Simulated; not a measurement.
# MgH2 (P4_2/mnm): V_Mg-V_H, q = +1

One charge state (+1) of a complex in MgH2 (P4_2/mnm), run in a cell of 72 host atoms with 1 Mg and 1 H taken out.

Main program and level: unnamed code; plane-wave PAW DFT, PBEsol; relaxation and single points of a defect supercell at fixed charge in a uniform background.

### 1. The structure

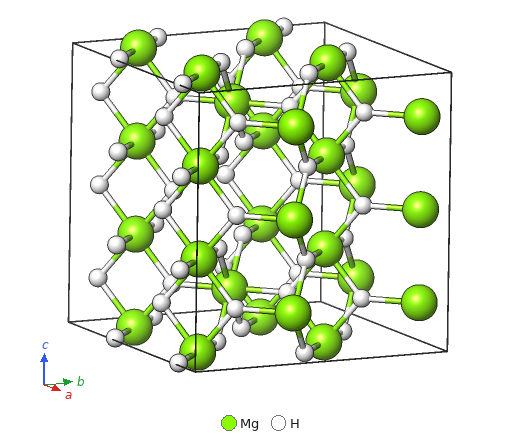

The cell as given, slightly off an axis (magnesium green, hydrogen white). Some periodic images of atoms are drawn too.

The cell holds 70 atoms: 23 Mg and 47 H. Its edges and angles: a = 8.954 Å, b = 8.954 Å, c = 9.023 Å, α = 90.0°, β = 90.0°, γ = 90.0°. It derives from MgH2 (space group P4_2/mnm). Nearest the centre at fractional (0.576, 0.576, 0.667): H28 at 2.17 Å, H48 at 2.17 Å, H54 at 2.17 Å, H34 at 2.17 Å, Mg61 at 2.67 Å, Mg67 at 2.67 Å, H15 at 2.89 Å, H65 at 3.16 Å. The cell carries charge +1.

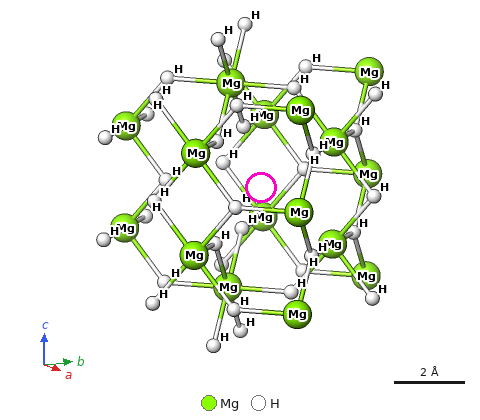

The atoms within 5 Å of the centre. A ring marks the centre wherever it is empty.

Coordinates:

```xyz
70
Lattice="8.9544 0.0000 0.0000 0.0000 8.9544 0.0000 0.0000 0.0000 9.0232" Properties=species:S:1:pos:R:3 pbc="T T T"
Mg    2.2386    2.2386    1.5039
Mg    0.0000    0.0000    0.0000
H     3.1141    3.1141    0.0000
H     3.6017    0.8755    1.5039
H     1.3631    1.3631    0.0000
H     0.8755    3.6017    1.5039
Mg    2.2386    2.2386    4.5116
Mg    0.0000    0.0000    3.0077
H     3.1141    3.1141    3.0077
H     3.6017    0.8755    4.5116
H     1.3631    1.3631    3.0077
H     0.8755    3.6017    4.5116
Mg    2.2386    2.2386    7.5194
Mg    0.0000    0.0000    6.0155
H     3.1141    3.1141    6.0155
H     3.6017    0.8755    7.5194
H     1.3631    1.3631    6.0155
H     0.8755    3.6017    7.5194
Mg    2.2386    6.7158    1.5039
Mg    0.0000    4.4772    0.0000
H     3.1141    7.5913    0.0000
H     3.6017    5.3527    1.5039
H     1.3631    5.8403    0.0000
H     0.8755    8.0789    1.5039
Mg    2.2386    6.7158    4.5116
Mg    0.0000    4.4772    3.0077
H     3.1141    7.5913    3.0077
H     3.6017    5.3527    4.5116
H     1.3631    5.8403    3.0077
H     0.8755    8.0789    4.5116
Mg    2.2386    6.7158    7.5194
Mg    0.0000    4.4772    6.0155
H     3.1141    7.5913    6.0155
H     3.6017    5.3527    7.5194
H     1.3631    5.8403    6.0155
H     0.8755    8.0789    7.5194
Mg    6.7158    2.2386    1.5039
Mg    4.4772    0.0000    0.0000
H     7.5913    3.1141    0.0000
H     8.0789    0.8755    1.5039
H     5.8403    1.3631    0.0000
H     5.3527    3.6017    1.5039
Mg    6.7158    2.2386    4.5116
Mg    4.4772    0.0000    3.0077
H     7.5913    3.1141    3.0077
H     8.0789    0.8755    4.5116
H     5.8403    1.3631    3.0077
H     5.3527    3.6017    4.5116
Mg    6.7158    2.2386    7.5194
Mg    4.4772    0.0000    6.0155
H     7.5913    3.1141    6.0155
H     8.0789    0.8755    7.5194
H     5.8403    1.3631    6.0155
H     5.3527    3.6017    7.5194
Mg    6.7158    6.7158    1.5039
Mg    4.4772    4.4772    0.0000
H     7.5913    7.5913    0.0000
H     8.0789    5.3527    1.5039
H     5.8403    5.8403    0.0000
H     5.3527    8.0789    1.5039
Mg    6.7158    6.7158    4.5116
Mg    4.4772    4.4772    3.0077
H     7.5913    7.5913    3.0077
H     8.0789    5.3527    4.5116
H     5.8403    5.8403    3.0077
H     5.3527    8.0789    4.5116
Mg    6.7158    6.7158    7.5194
H     7.5913    7.5913    6.0155
H     8.0789    5.3527    7.5194
H     5.3527    8.0789    7.5194
```

Known beforehand: the electronic dielectric constant, (4.16, 4.16, 4.21), and the static one, (11.89, 11.89, 8.50), from a response run on this crystal (DFPT, PBEsol) at that run's own cell.

The cell's shortest repeat is 9.0 Å.

The total moment is held at 2 μB.

### 2. Geometry, PBEsol

Random displacements of about 0.05 Å break the site symmetry at the start, so that the relaxation can reach a distorted minimum if there is one. Forces are taken at one point at (¼, ¼, ¼). The cell holds 1 electron fewer than the neutral one, with a uniform background that keeps it neutral on the whole. The moment is locked at 2 μB to get this spin state; other moments, where tried, are runs of their own.

qp1_M2.relax/input.yaml

```yaml
crystal:
  lattice:
    - [4.47718515, 0.0, 0.0]
    - [0.0, 4.47718515, 0.0]
    - [0.0, 0.0, 3.0077407]
  atoms:
    - { symbol: Mg, position: [0.5, 0.5, 0.5] }
    - { symbol: Mg, position: [0.0, 0.0, 0.0] }
    - { symbol: H, position: [0.69554375, 0.69554375, 0.0] }
    - { symbol: H, position: [0.80445625, 0.19554375, 0.5] }
    - { symbol: H, position: [0.30445625, 0.30445625, 0.0] }
    - { symbol: H, position: [0.19554375, 0.80445625, 0.5] }
  supercell: [2, 2, 3]
  defects: [{ vacancy: 67 }, { vacancy: 70 }]
total_charge: 1
basis:
  ecutwfc: 420
  xc_grid: 2
hamiltonian:
  xc: pbesol
kpoints:
  mp_grid: { grid: [1, 1, 1], shift: [0.25, 0.25, 0.25] }
magnetization:
  spin_polarized: true
  initial_magnetization: 2
  spin_locking: { lock_magnetization: hard }
scf:
  occupations: { method: fixed }
  max_iter: 60
output:
  forces: true
  charged_corrections:
    epsilon: [4.16, 4.16, 4.21]
    static_epsilon: [11.89, 11.89, 8.5]
    defect_position: [0.576114, 0.576114, 0.666667]
relax:
  f_tol: 0.02
  max_steps: 80
  random_displacement: { amplitude: 0.05, seed: 6940 }
checkpoint:
  write: "../qp1_M2.relax.run"
  compress: false
  write_wavefunctions: true
  write_every: 100000
```

Launch:

```console
$ dft run input.yaml --threads 4 --pin off --max-ram 7536MiB --backend cpu --events-out ev --progress --plain --runs-dir out
```

Numbers of over 12 decimals in the logs are rounded to 6 here.

The program printed:

```text
[... repeated set-up lines and file paths are left out, and long positions are rounded to six places ...]
Engine: dft, aarch64-unknown-linux-gnu
Pseudopotentials: kind: paw
Pseudopotential: Mg, paw, valence charge 10, recommended cutoff 420 eV (normal), Mg.paw
Pseudopotential: H, paw, valence charge 1, recommended cutoff 420 eV (normal), H.paw
Functional definition: PBEsol
  exchange = pbesol_x
  correlation = pbesol_c
Crystal: 70 atoms, lattice volume = 723.489 Å³
Basis set: ecut = 420 eV, 14111 PW (Γ), exchange–correlation on 120×120×128 points (8 copies of the dense FFT grid, shifted against one another)
Bands: 209, of which v1, the nominal top of the filled ones, is band 138 counted from 1 (137 counted from 0)
Symmetry: 1 space group operations
k-points: 1
Non-local potential: Mg, projectors of the file, l = 0: 3, l = 1: 2, l = 2: 1
Non-local potential: H, projectors of the file, l = 0: 2, l = 1: 1
PAW form: soft (Blöchl's): semilocal exchange-correlation on the pseudo side does not see the compensation charge
PAW frozen core: Mg, regenerated for the run's functional, and the local potential with it (the file was generated under x = pbe(κ = 0.804, μ = 0.219515), c = pbe(β = 0.066725))
PAW one-centre angular grid: Mg, 110 points (default); XC on 64 Gauss nodes
PAW one-centre angular grid: H, 110 points (default); XC on 64 Gauss nodes
Initial density: superposition of atomic densities (chi_scale 0.1, normalization cell, long waves kept (reshape's long-wave potential 0.02 eV rms))
Starting moments: Σ|m| = 2 μB on 70 of 70 sites
Initial wavefunctions: pseudopotential atomic-orbital guess
Functional: x = pbesol(κ = 0.804, μ = 0.123457), c = pbesol(β = 0.046)
SCF iter   1: F=—  HF=-44734.509302 eV  |F-HF|=—  |Δ(HF+E_count)|=         —  Δρ=3.78e-2 (↑3.78e-2 ↓3.64e-2)  dr2=3.68e1  dr2_m=2.99e-1  M=2.000 μB ∫|m|=2.046 μB  β_m=0.30  ethr=3.10e-3  ⟨swp⟩=5.0  Hψ=1144  notcnv=0  defer=134
preconditioner: auto → Resta (q_TF=auto, 2.323 Å⁻¹)  ε∞=2.5  [insulator: Δε(μ)=0.078 eV  Ē_g=10.951 eV  n_scr=154 (ndim 8)  ℏωp=13.2 eV  f_vac=0.002  ε∞_Penn≈2.5]
spin=Collinear: Resta preconditioning applied to the charge; magnetization (m = ρ↑ − ρ↓) channel mixes plain (no charge-response kernel on spin).
SCF iter   2: F=—  HF=-44727.831631 eV  |F-HF|=—  |Δ(HF+E_count)|=    6.68e0  Δρ=2.56e-2 (↑2.56e-2 ↓2.51e-2)  dr2=1.82e1  dr2_m=1.97e-1  M=2.000 μB ∫|m|=2.035 μB  β_m=0.58  ethr=3.10e-3  ⟨swp⟩=2.0  Hψ=458  notcnv=0  defer=138
SCF iter   3: F=—  HF=-44724.672598 eV  |F-HF|=—  |Δ(HF+E_count)|=    3.16e0  Δρ=2.25e-2 (↑5.93e-3 ↓2.25e-2)  dr2=1.27e1  dr2_m=6.02e-1  M=2.000 μB ∫|m|=2.190 μB  β_m=0.47  ethr=3.10e-3  ⟨swp⟩=3.0  Hψ=392  notcnv=0  defer=138
SCF iter   4: F=—  HF=-44722.737027 eV  |F-HF|=—  |Δ(HF+E_count)|=    1.94e0  Δρ=1.29e-2 (↑2.77e-3 ↓1.29e-2)  dr2=3.30e0  dr2_m=2.23e-1  M=2.000 μB ∫|m|=2.096 μB  β_m=0.46  ethr=3.10e-3  ⟨swp⟩=2.0  Hψ=439  notcnv=0  defer=138
SCF iter   5: F=—  HF=-44722.399287 eV  |F-HF|=—  |Δ(HF+E_count)|=   3.38e-1  Δρ=1.09e-2 (↑1.93e-3 ↓1.09e-2)  dr2=2.61e0  dr2_m=1.82e-1  M=2.000 μB ∫|m|=2.103 μB  β_m=0.73  ethr=1.20e-3  ⟨swp⟩=2.0  Hψ=361  notcnv=0  defer=137
SCF iter   6: F=—  HF=-44722.650166 eV  |F-HF|=—  |Δ(HF+E_count)|=   2.51e-1  Δρ=1.23e-2 (↑1.49e-3 ↓1.23e-2)  dr2=3.79e0  dr2_m=2.16e-1  M=2.000 μB ∫|m|=2.125 μB  β_m=0.53  ethr=9.46e-4  ⟨swp⟩=3.0  Hψ=360  notcnv=0  defer=138
SCF iter   7: F=—  HF=-44722.363680 eV  |F-HF|=—  |Δ(HF+E_count)|=   2.86e-1  Δρ=9.88e-3 (↑7.98e-4 ↓9.88e-3)  dr2=2.33e0  dr2_m=1.48e-1  M=2.000 μB ∫|m|=2.108 μB  β_m=0.77  ethr=9.46e-4  ⟨swp⟩=1.0  Hψ=434  notcnv=0  defer=138
SCF iter   8: F=—  HF=-44722.190932 eV  |F-HF|=—  |Δ(HF+E_count)|=   1.73e-1  Δρ=5.49e-3 (↑3.22e-4 ↓5.49e-3)  dr2=6.01e-1  dr2_m=4.91e-2  M=2.000 μB ∫|m|=2.071 μB  β_m=0.50  ethr=8.43e-4  ⟨swp⟩=2.0  Hψ=313  notcnv=0  defer=137
SCF iter   9: F=—  HF=-44722.167818 eV  |F-HF|=—  |Δ(HF+E_count)|=   2.31e-2  Δρ=4.64e-3 (↑2.08e-4 ↓4.64e-3)  dr2=4.09e-1  dr2_m=3.63e-2  M=2.000 μB ∫|m|=2.068 μB  β_m=0.75  ethr=2.18e-4  ⟨swp⟩=1.0  Hψ=358  notcnv=0  defer=136
SCF iter  10: F=—  HF=-44722.169216 eV  |F-HF|=—  |Δ(HF+E_count)|=   1.40e-3  Δρ=6.43e-3 (↑1.98e-4 ↓6.43e-3)  dr2=9.06e-1  dr2_m=6.76e-2  M=2.000 μB ∫|m|=2.079 μB  β_m=0.64  ethr=1.48e-4  ⟨swp⟩=2.0  Hψ=311  notcnv=0  defer=136
SCF iter  11: F=—  HF=-44722.156818 eV  |F-HF|=—  |Δ(HF+E_count)|=   1.24e-2  Δρ=4.73e-3 (↑1.24e-4 ↓4.73e-3)  dr2=4.59e-1  dr2_m=3.68e-2  M=2.000 μB ∫|m|=2.069 μB  β_m=0.49  ethr=1.48e-4  ⟨swp⟩=1.0  Hψ=285  notcnv=0  defer=134
SCF iter  12: F=—  HF=-44722.152584 eV  |F-HF|=—  |Δ(HF+E_count)|=   4.23e-3  Δρ=4.52e-3 (↑1.09e-4 ↓4.52e-3)  dr2=4.32e-1  dr2_m=3.39e-2  M=2.000 μB ∫|m|=2.068 μB  β_m=0.75  ethr=1.48e-4  ⟨swp⟩=1.0  Hψ=285  notcnv=0  defer=133
SCF iter  13: F=—  HF=-44722.161143 eV  |F-HF|=—  |Δ(HF+E_count)|=   8.56e-3  Δρ=6.57e-3 (↑7.98e-5 ↓6.57e-3)  dr2=9.28e-1  dr2_m=7.13e-2  M=2.000 μB ∫|m|=2.081 μB  β_m=0.54  ethr=1.48e-4  ⟨swp⟩=1.0  Hψ=285  notcnv=0  defer=133
SCF iter  14: F=—  HF=-44722.154382 eV  |F-HF|=—  |Δ(HF+E_count)|=   6.76e-3  Δρ=5.84e-3 (↑3.79e-5 ↓5.84e-3)  dr2=7.28e-1  dr2_m=5.64e-2  M=2.000 μB ∫|m|=2.074 μB  β_m=0.54  ethr=1.48e-4  ⟨swp⟩=1.0  Hψ=285  notcnv=0  defer=133
SCF iter  15: F=—  HF=-44722.149745 eV  |F-HF|=—  |Δ(HF+E_count)|=   4.64e-3  Δρ=3.56e-3 (↑5.31e-5 ↓3.56e-3)  dr2=2.27e-1  dr2_m=2.09e-2  M=2.000 μB ∫|m|=2.070 μB  β_m=0.34  ethr=1.48e-4  ⟨swp⟩=1.0  Hψ=285  notcnv=0  defer=133
SCF iter  16: F=—  HF=-44722.147754 eV  |F-HF|=—  |Δ(HF+E_count)|=   1.99e-3  Δρ=2.26e-3 (↑3.71e-5 ↓2.26e-3)  dr2=9.73e-2  dr2_m=8.50e-3  M=2.000 μB ∫|m|=2.061 μB  β_m=0.21  ethr=8.23e-5  ⟨swp⟩=1.0  Hψ=285  notcnv=0  defer=133
SCF iter  17: F=-44721.785463 eV  HF=-44722.149612 eV  |F-HF|=3.64e-1  |Δ(HF+E_count)|=   1.86e-3  Δρ=5.00e-3 (↑5.22e-5 ↓5.00e-3)  dr2=5.12e-1  dr2_m=4.16e-2  M=2.000 μB ∫|m|=2.067 μB  β_m=0.36  ethr=3.53e-5  ⟨swp⟩=1.0  Hψ=285  notcnv=0  defer=133  recentre
SCF iter  18: F=-44722.064003 eV  HF=-44722.148061 eV  |F-HF|=8.41e-2  |Δ(HF+E_count)|=   1.55e-3  Δρ=2.48e-3 (↑3.92e-5 ↓2.48e-3)  dr2=1.20e-1  dr2_m=1.01e-2  M=2.000 μB ∫|m|=2.060 μB  β_m=0.31  ethr=3.53e-5  ⟨swp⟩=1.0  Hψ=285  notcnv=0  defer=133
SCF iter  19: F=-44722.140342 eV  HF=-44722.146958 eV  |F-HF|=6.62e-3  |Δ(HF+E_count)|=   1.10e-3  Δρ=7.46e-4 (↑3.83e-5 ↓7.46e-4)  dr2=1.00e-2  dr2_m=9.58e-4  M=2.000 μB ∫|m|=2.057 μB  β_m=0.57  ethr=3.53e-5  ⟨swp⟩=1.0  Hψ=358  notcnv=0  defer=133
[...]
relax step  31: F+E_penalty+E_count = -44724.58311531 eV  Δ(F+E_penalty+E_count) = -5.504e-3 eV  max|allowed force component| = 2.622e-1 eV/Å  Δτ_max = 0.1342 Å  (5 SCF iters, dr2 threshold 1.93e-5 eV, accepted)
relax step  32: F+E_penalty+E_count = -44724.58638320 eV  Δ(F+E_penalty+E_count) = -3.268e-3 eV  max|allowed force component| = 8.101e-2 eV/Å  Δτ_max = 0.1049 Å  (5 SCF iters, dr2 threshold 1.53e-5 eV, accepted)
relax step  33: F+E_penalty+E_count = -44724.59317963 eV  Δ(F+E_penalty+E_count) = -6.796e-3 eV  max|allowed force component| = 4.055e-2 eV/Å  Δτ_max = 0.0296 Å  (5 SCF iters, dr2 threshold 6.26e-7 eV, accepted)
relax step  34: F+E_penalty+E_count = -44724.59359143 eV  Δ(F+E_penalty+E_count) = -4.118e-4 eV  max|allowed force component| = 2.405e-2 eV/Å  Δτ_max = 0.0301 Å  (5 SCF iters, accepted)
relax step  35: F+E_penalty+E_count = -44724.59292171 eV  Δ(F+E_penalty+E_count) = +6.697e-4 eV  max|allowed force component| = 2.319e-2 eV/Å  Δτ_max = 0.0287 Å  (6 SCF iters, rejected (line search))
SCF iter   1: F=—  HF=-44724.595331 eV  |F-HF|=—  |Δ(HF+E_count)|=         —  Δρ=5.43e-4 (↑4.84e-4 ↓5.43e-4)  dr2=5.34e-3  dr2_m=2.42e-5  M=2.000 μB ∫|m|=2.049 μB  β_m=0.30  ethr=1.97e-5  ⟨swp⟩=5.0  Hψ=633  notcnv=0  defer=138
SCF iter   2: F=—  HF=-44724.594657 eV  |F-HF|=—  |Δ(HF+E_count)|=   6.74e-4  Δρ=3.88e-4 (↑3.46e-4 ↓3.88e-4)  dr2=2.80e-3  dr2_m=1.29e-5  M=2.000 μB ∫|m|=2.049 μB  β_m=0.65  ethr=1.94e-6  ⟨swp⟩=1.0  Hψ=434  notcnv=0  defer=138
SCF iter   3: F=—  HF=-44724.593940 eV  |F-HF|=—  |Δ(HF+E_count)|=   7.18e-4  Δρ=2.06e-5 (↑2.06e-5 ↓1.91e-5)  dr2=1.21e-5  dr2_m=1.38e-7  M=2.000 μB ∫|m|=2.049 μB  β_m=0.74  ethr=1.01e-6  ⟨swp⟩=2.0  Hψ=379  notcnv=0  defer=134
SCF iter   4: F=—  HF=-44724.593958 eV  |F-HF|=—  |Δ(HF+E_count)|=   1.84e-5  Δρ=6.36e-6 (↑6.36e-6 ↓6.20e-6)  dr2=9.61e-7  dr2_m=1.41e-8  M=2.000 μB ∫|m|=2.049 μB  β_m=0.87  ethr=4.39e-9  ⟨swp⟩=2.0  Hψ=413  notcnv=0  defer=132
iter 5 did not close the SCF: its close was put off for a magnetic moment that had not settled (scf_convergence_deferred on its scf_iter line)
SCF iter   5: F=-44724.593959 eV  HF=-44724.593959 eV  |F-HF|=2.57e-8  |Δ(HF+E_count)|=   5.80e-7  Δρ=1.13e-6 (↑1.12e-6 ↓1.13e-6)  dr2=3.59e-8  dr2_m=9.93e-10  M=2.000 μB ∫|m|=2.049 μB  β_m=0.93  ethr=3.62e-11  ⟨swp⟩=4.0  Hψ=987  notcnv=0
SCF iter   6: F=-44724.593959 eV  HF=-44724.593959 eV  |F-HF|=7.71e-10  |Δ(HF+E_count)|=   3.17e-8  Δρ=2.28e-7 (↑2.27e-7 ↓2.28e-7)  dr2=1.71e-9  dr2_m=2.67e-11  M=2.000 μB ∫|m|=2.049 μB  ethr=1.30e-11  ⟨swp⟩=1.0  Hψ=974  notcnv=0
SCF 36 converged in 6 iterations: F = -44724.593959 eV  dr2 = 1.71e-9
relax step  36: F+E_penalty+E_count = -44724.59395854 eV  Δ(F+E_penalty+E_count) = -3.671e-4 eV  max|allowed force component| = 8.057e-3 eV/Å  Δτ_max = 0.0140 Å  (6 SCF iters, accepted)
NSCF: frozen V_eff on 1 k-points
the band table was solved once a step of the walk had ended and its energy, with any forces and stress, was formed, with the checks that follow a solve (2063 applications of the Hamiltonian). They found nothing against the state; [...]
SCF converged after 6 iterations
Stability checked in part: among states of this total moment the steps that led to this state did not find it unstable. No probe was made; neither looks for a lower state of another moment (fixed_total_moment; see scf.lower_state_search)
Magnetization: 2.0000 μB (139.0000 up, 137.0000 down)
Absolute magnetization: 2.0489 μB (∫|ρ↑−ρ↓|, with the PAW one-centre terms)
Spin contamination: 0.0050 ħ² per cell (⟨S²⟩ above its minimum at these occupations)
Per-site moments (μB) at R_I (Å): [(0.00197616, 0.794164), (0.00146487, 0.788510), (0.013186, 0.792719), [... 67 left out ...]
Free energy (F): -44724.593959 eV
Harris-Foulkes:  -44724.593959 eV  (|F-HF|=7.71e-10)
Internal energy: -44724.593959 eV  (E = F + TS)
E sigma→0 (E₀):  -44724.593959 eV
Fermi energy:    4.206244 (↑ 4.206244, ↓ 1.778871) eV
--- Per-component energies (eV) ---
  E_band       = -8655.176263
  E_kinetic    = 2379.429981
  E_local      = -40458.544626  (includes V_loc(G=0)·N_el)
  E_nonlocal   = 2269.149543
  E_hartree    = 14592.493134
  E_xc         = -1071.777654
  E_vxc        = -1392.812313  (∫ρ·V_xc dr)
  E_paw        = -6486.643414  (= ΣΔE_a)
  E_vpaw       = -637.326790  (= ΣTr[D̂ρ^β])
  E_aug_tail   = -0.058210  (compensation charges beyond the density's cutoff)
  E_ewald      = -15949.996545
  E_core_change = 1.353832  (= ΣΔE_core)
  E_smearing   = -0.000000  (= −TS)
  E_closure    = -0.000000  (closes the sum)
  E_deformation_potential = 9.761151  (in the stress; not in F)
  Σ components = -44724.593959   (vs F -44724.593959, Δ=0.00e0)
--- Forces (eV/Å), atoms counted from 1 ---
  atom   1  Mg    -0.00272878    -0.00284223    -0.00226453
  atom   2  Mg     0.00334190     0.00088367    -0.00480761
  [... 12 atoms left out ...]
  atom  15  H      0.00285007     0.00085540    -0.00542528
  [... 12 atoms left out ...]
  atom  28  H      0.00461505    -0.00363704    -0.00255022
  [... 5 atoms left out ...]
  atom  34  H      0.00333536    -0.00162679    -0.00408080
  [... 13 atoms left out ...]
  atom  48  H     -0.00294545     0.00075851     0.00277167
  [... 5 atoms left out ...]
  atom  54  H     -0.00156135     0.00220313     0.00424789
  [... 4 atoms left out ...]
  atom  59  H     -0.00078973     0.00124302    -0.00107132
  [... 1 atom left out ...]
  atom  61  Mg     0.00095072     0.00050781    -0.00278226
  atom  62  Mg    -0.00079621    -0.00029731     0.00185149
  [... 2 atoms left out ...]
  atom  65  H      0.00076525     0.00093778     0.00087149
  [... 1 atom left out ...]
  atom  67  Mg     0.00334615     0.00347549     0.00116641
  [... 3 atoms left out ...]
  max |Σ_I F_I| component: 8.90e-6 eV/Å
--- Charged-cell corrections in eV (Makov–Payne, q = +1.000 e, ε = [11.890, 11.890, 8.500]) ---
  F (periodic)     = -44724.593959  (uncorrected; the corrections below are reported, never added to it)
  E_corr1          = +0.211756  (monopole, q²α_M/2ε̄L, of the cell on which ε is isotropic)
  F Makov-Payne    = -44724.382203  (F + E_corr1; no measured alignment; for a localised charge, not one spread in a band: unchecked)
  no potential alignment in this run, which stands beside a crystal: run the host's input off dft write-host-input, and read the two finished runs by dft place-levels (neither reads a slab, a wire or a sheet, whose cell leaves a vacuum)
--- Band table (eV) ---
  k-point 0 ↑: bands = ["-71.8159", "-71.8037", "-71.7770", "-71.6771", [... 201 left out ...] "12.5639", "12.6424", "12.6806", "12.7369"]
  k-point 0 ↓: bands = ["-71.7993", "-71.7857", "-71.7741", "-71.6721", [... 201 left out ...] "12.6723", "12.7267", "12.7780", "12.8224"]
--- Relaxed structure (36 steps of the walk, 31 accepted, 0 SCFs on fresh bases) ---
  F+E_penalty+E_count = -44724.59395854 eV   max|allowed force component| = 8.057e-3 eV/Å
  atoms:
    - { symbol: Mg, position: [0.258052, 0.251330, 0.167453] }
    - { symbol: Mg, position: [-0.002692, 0.009764, 0.003855] }
    [... 12 atoms left out ...]
    - { symbol: H, position: [0.450983, 0.347138, 0.633484] }
    [... 12 atoms left out ...]
    - { symbol: H, position: [0.404266, 0.599561, 0.500535] }
    [... 5 atoms left out ...]
    - { symbol: H, position: [0.357461, 0.549370, 0.781043] }
    [... 13 atoms left out ...]
    - { symbol: H, position: [0.519278, 0.365927, 0.571392] }
    [... 5 atoms left out ...]
    - { symbol: H, position: [0.429756, 0.599518, 0.786546] }
    [... 4 atoms left out ...]
    - { symbol: H, position: [0.654147, 0.652659, 0.002166] }
    [... 1 atom left out ...]
    - { symbol: Mg, position: [0.762824, 0.757257, 0.489999] }
    - { symbol: Mg, position: [0.492498, 0.513414, 0.339247] }
    [... 2 atoms left out ...]
    - { symbol: H, position: [0.663074, 0.646074, 0.335921] }
    [... 1 atom left out ...]
    - { symbol: Mg, position: [0.763652, 0.752735, 0.846288] }
    [... 3 atoms left out ...]
```

Wall time 6 min (4 threads of Arm Neoverse V1, shared host); peak memory 1.7 GiB.

(Continued in part 2 of 2.)

[Logs are printed without paths, hosts, clocks, repeated set-up lines and the standing remarks that a program may print on its own settings, such as how far it seeks lower states.]

[Hosts, paths, dates, database ids (printed as entryN), source tags and the programs' standing remarks are cut or masked in the printed files.]

[A defect's name tells the site on which it was built; relaxed atoms can leave that site.]

[For some hosts the program warned that the k-mesh of the response run may be too coarse for force constants and the static dielectric constant; such warnings are not shown here.]
